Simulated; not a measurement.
**Single-point calculation of GeSi6 (charge −1)**

- system: GeSi6, charge −1, multiplicity 2
- method: UKS PBE0-D4/def2-SVP

The geometry comes from this level: PBE-D4/def2-SVPD.

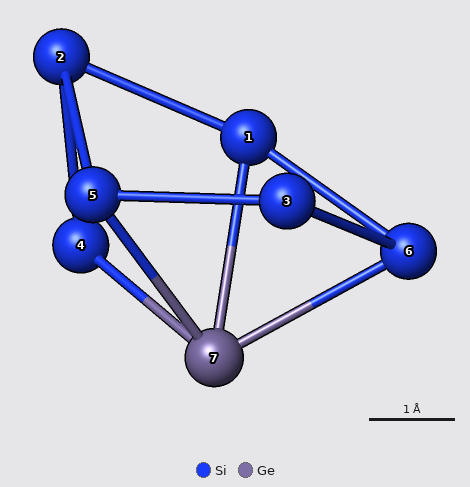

**Figure 1.** The structure as given in the input (ball-and-stick view, seen at a tilt; atoms are numbered from 1 in the order of the input). Sticks mark near contacts. Bond lengths as drawn: Ge–Si 2.53 to 2.68 Å and Si–Si 2.37 to 2.47 Å.

### Input
```yaml
crystal:
  periodic: [false, false, false]
  atoms:
    - {symbol: Si, position_ang: [0.945658, -0.598657, 0.285518]}
    - {symbol: Si, position_ang: [1.539565, 1.519006, 1.279784]}
    - {symbol: Si, position_ang: [-1.488296, -1.221162, 0.922522]}
    - {symbol: Si, position_ang: [1.026035, 1.584901, -1.053319]}
    - {symbol: Si, position_ang: [-0.867764, 1.123050, 0.866531]}
    - {symbol: Si, position_ang: [-0.274514, -2.409130, -0.730715]}
    - {symbol: Ge, position_ang: [-0.880683, 0.001982, -1.570311]}
basis:
  gaussian: {orbitals: def2-SVP, initial_orbitals: start.molden}
total_charge: -1
magnetization: {spin_polarized: true, initial_magnetization: 1}
hamiltonian: {xc: pbe0, dispersion: d4}
output: {orbitals: {seedname: orbitals}}
```

Hardware: 4 threads of Intel Xeon @ 2.50GHz, 15 GiB of memory available, shared host.

Launched with:
```bash
dft run in.yaml --threads 4 --pin off --events-out ev --progress --plain --max-ram 4787MiB
```

### The program's output
```
Functional definition: PBE0
  name "PBE0"
  cite "Adamo & Barone, J. Chem. Phys. 110, 6158 (1999) doi:10.1063/1.478522"
  cite "Perdew, Burke & Ernzerhof, Phys. Rev. Lett. 77, 3865 (1996) doi:10.1103/PhysRevLett.77.3865"
  parent pbe
  parameter a = 0.25
  parameter kappa = 0.804
  parameter beta = 0.06672455060314922
  exchange = (1 - a)*pbe_x(kappa = kappa, mu = beta*pi^2/3) + a*exact_x
  correlation = pbe_c(beta = beta)
1312 factors; integrals over basis functions are off by at most 8.4e-4 eV
mean field evaluation 1: about -103666.5657 eV, gradient 2.3e2 eV
mean field evaluation 2: about -103694.5159 eV, gradient 3.4e1 eV
mean field evaluation 4: about -103727.3089 eV, gradient 9.9e0 eV
mean field evaluation 8: about -103736.0361 eV, gradient 5.8e-1 eV
mean field evaluation 16: about -103735.1915 eV, gradient 1.4e1 eV
mean field evaluation 32: about -103736.0824 eV, gradient 1.7e-3 eV
mean field -103736.08243968 eV, -3812.2307148159 hartree, gradient 1.7e-5 eV, S^2 0.769558; 5 other end points of the search recorded, 0 dependent functions left out
reference -103736.08246832 eV, -3812.2307158687 hartree; 59, 58 occupied and 81, 82 virtual orbitals, 1312 factors
Total energy: -103736.68199276 eV, -3812.2527479852 hartree
```

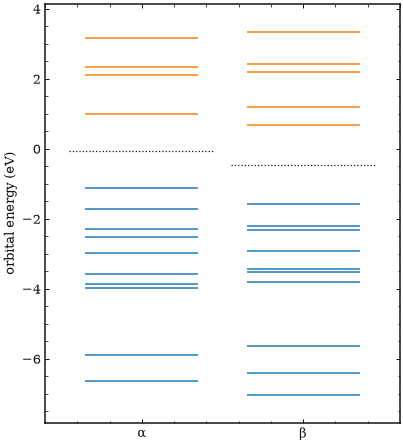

**Figure 2.** Orbital energies near the frontier for α and β spins; the dotted line parts filled from empty levels, and levels within 0.02 eV of each other stand side by side. α: highest filled −1.12 eV, lowest empty 1.00 eV, 2.12 eV apart; β: highest filled −1.57 eV, lowest empty 0.67 eV, 2.24 eV apart.

### Key numbers

```tsv
quantity	value
outcome	converged
total energy	−103736.6820 eV
mean-field energy	−103736.0825 eV
dispersion energy	−0.5995 eV
⟨S²⟩	0.770
SCF solution under orbital rotations	stable
HOMO (either spin)	−1.12 eV
LUMO (either spin)	0.67 eV
wall time	19 s (CPU time 71 s)
peak memory	0.66 GiB
```
